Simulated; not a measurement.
## C2H5OSi (charge +1): single-point calculation

The run: single-point calculation of C2H5OSi, charge +1. Method and program: RKS PBE0-D4/def2-TZVPP.

The geometry comes from this level: PBE0-D4/def2-TZVP.

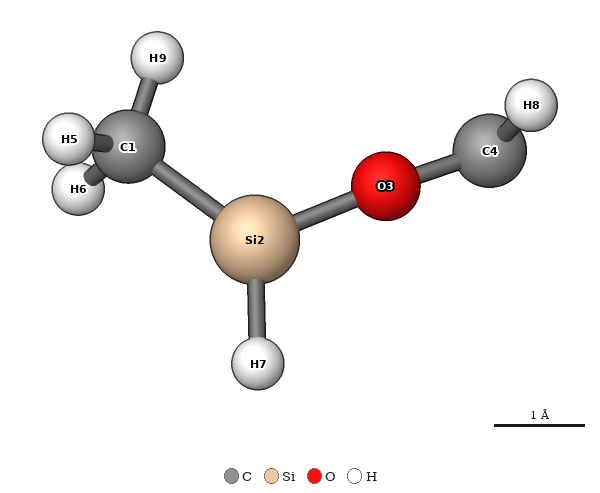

Fig. 1: The input geometry (ball-and-stick view, seen at a tilt; atoms are numbered from 1 in the order of the input). Bond lengths as drawn: C–H 1.09 to 1.11 Å, C–O 1.29 Å, C–Si 1.81 Å, H–Si 1.47 Å and O–Si 1.59 Å.

The input:
```yaml
crystal:
  periodic: [false, false, false]
  atoms:
    - {symbol: C, position_ang: [-0.944023, 1.190222, 1.281296]}
    - {symbol: Si, position_ang: [-0.994945, 0.142955, -0.197618]}
    - {symbol: O, position_ang: [0.252843, -0.793415, -0.521513]}
    - {symbol: C, position_ang: [1.367746, -1.314309, -0.914702]}
    - {symbol: H, position_ang: [-1.796920, 0.954050, 1.927265]}
    - {symbol: H, position_ang: [-1.036367, 2.239963, 0.978106]}
    - {symbol: H, position_ang: [-2.040077, 0.010126, -1.217527]}
    - {symbol: H, position_ang: [1.384460, -2.353043, -0.518089]}
    - {symbol: H, position_ang: [-0.012457, 1.047995, 1.832273]}
basis:
  gaussian: {orbitals: def2-TZVPP}
total_charge: 1
hamiltonian: {xc: pbe0, dispersion: d4}
output: {orbitals: {seedname: orbitals}}
```

Machine: 2 threads of AMD EPYC, 31 GiB of memory available, shared host.

Launch command:
```bash
dft run in.yaml --threads 2 --pin off --events-out ev --progress --plain --max-ram 4352MiB
```

What the program printed:
```
Functional definition: PBE0
  name "PBE0"
  cite "Adamo & Barone, J. Chem. Phys. 110, 6158 (1999) doi:10.1063/1.478522"
  cite "Perdew, Burke & Ernzerhof, Phys. Rev. Lett. 77, 3865 (1996) doi:10.1103/PhysRevLett.77.3865"
  parent pbe
  parameter a = 0.25
  parameter kappa = 0.804
  parameter beta = 0.06672455060314922
  exchange = (1 - a)*pbe_x(kappa = kappa, mu = beta*pi^2/3) + a*exact_x
  correlation = pbe_c(beta = beta)
1097 factors; their error is unknown
mean field evaluation 1: about -12048.3328 eV, gradient 8.9e1 eV
mean field evaluation 2: about -12020.2875 eV, gradient 1.4e2 eV
mean field evaluation 4: about -12063.0112 eV, gradient 1.0e1 eV
mean field evaluation 8: about -12063.2288 eV, gradient 5.4e-2 eV
mean field evaluation 16: about -12063.2422 eV, gradient 2.8e-5 eV
mean field -12063.24218527 eV, -443.3159735493 hartree, gradient 2.8e-5 eV, S^2 0.000000; 0 other end points of the search recorded, 0 dependent functions left out
reference -12063.24221686 eV, -443.3159747105 hartree; 19, 19 occupied and 186, 186 virtual orbitals, 1097 factors
Total energy: -12063.35667395 eV, -443.3201809310 hartree
```

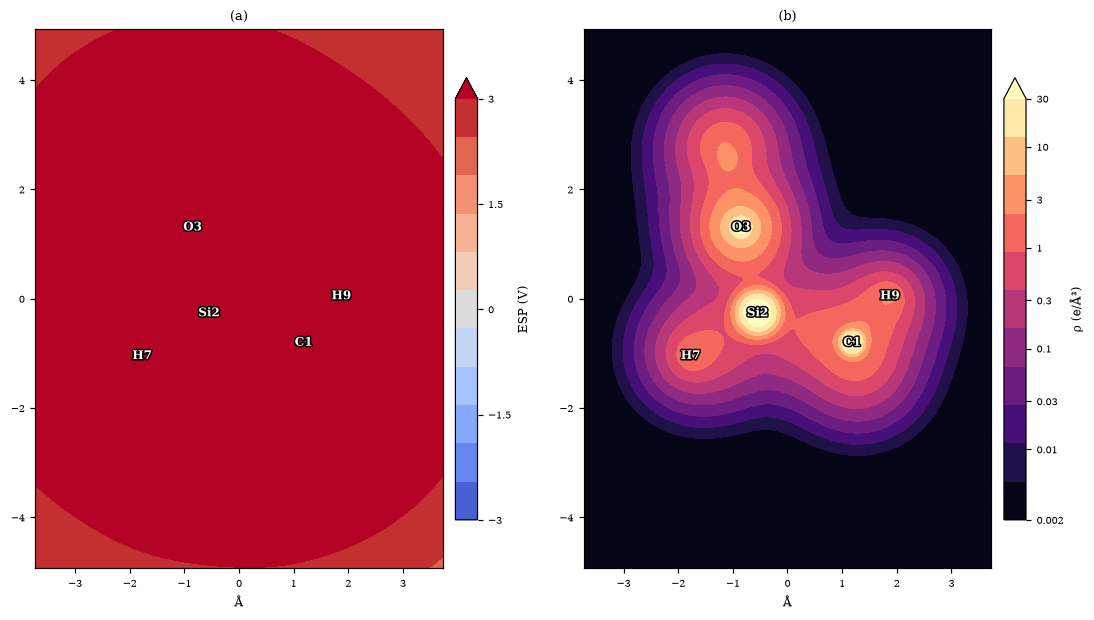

Fig. 2: (a) electrostatic potential; (b) total electron density on the plane of atoms C1, Si2 and O3. Atoms in the plane: C, Si, O and H. Si–O (1.59 Å): ρ at the midpoint is about 1.2 e/Å³. C–Si (1.81 Å): ρ at the midpoint is about 1.1 e/Å³. C–H (1.09 Å): ρ is about 2 e/Å³ halfway. Si–H (1.47 Å): ρ is about 0.89 e/Å³ halfway. The potential has no marked negative region in this plane.

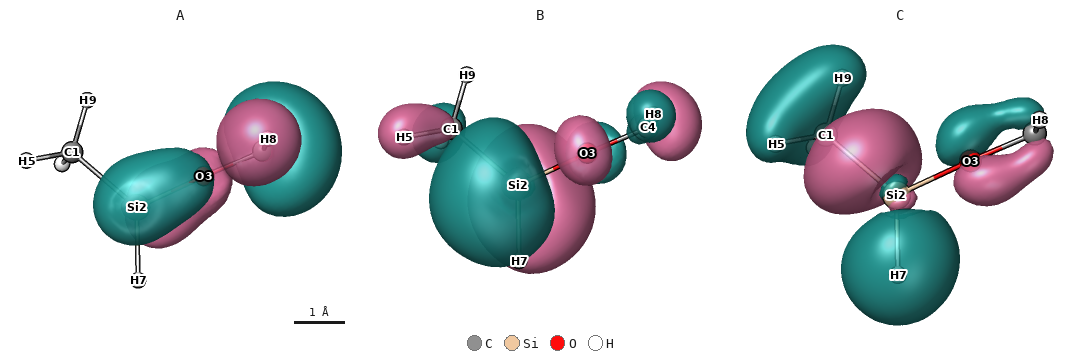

Fig. 3: Three frontier orbitals at ±0.1 Å⁻³ᐟ² (teal and pink are the two phases). C is the HOMO−1 (−15.96 eV). It lies mainly on C1 (35 %), Si2 (30 %) and H7 (20 %). A is the HOMO (−11.71 eV). It lies mainly on C4 (65 %), Si2 (15 %), O3 (10 %) and H8 (10 %). B is the LUMO (−7.88 eV). Its weight (Hirshfeld) is mainly on Si2 (65 %) and O3 (10 %). The HOMO–LUMO gap is 3.83 eV between the orbital energies.

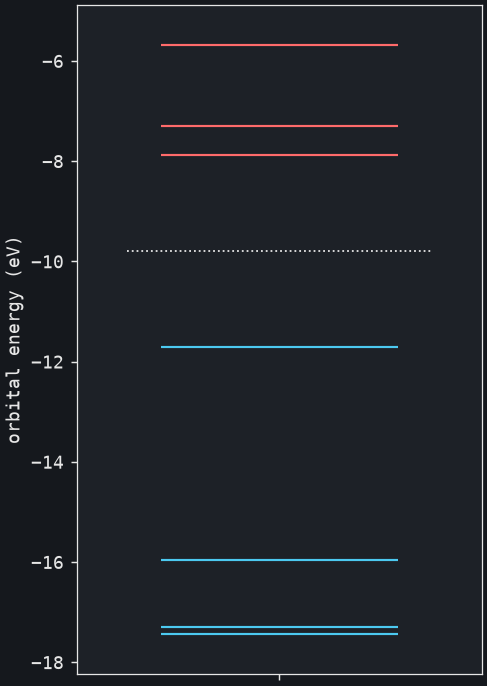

Fig. 4: Orbital energies near the frontier; the dotted line parts filled from empty levels, and levels within 0.02 eV of each other stand side by side. Highest filled −11.71 eV, lowest empty −7.88 eV, 3.83 eV apart.

Results in brief:

- outcome: converged
- total energy: −12063.3567 eV
- mean-field energy: −12063.2422 eV
- dispersion energy: −0.1145 eV
- SCF solution under orbital rotations: stable
- HOMO: −11.71 eV
- LUMO: −7.88 eV
- wall time: 1.2 s (CPU time 2.2 s)
- peak memory: 0.38 GiB
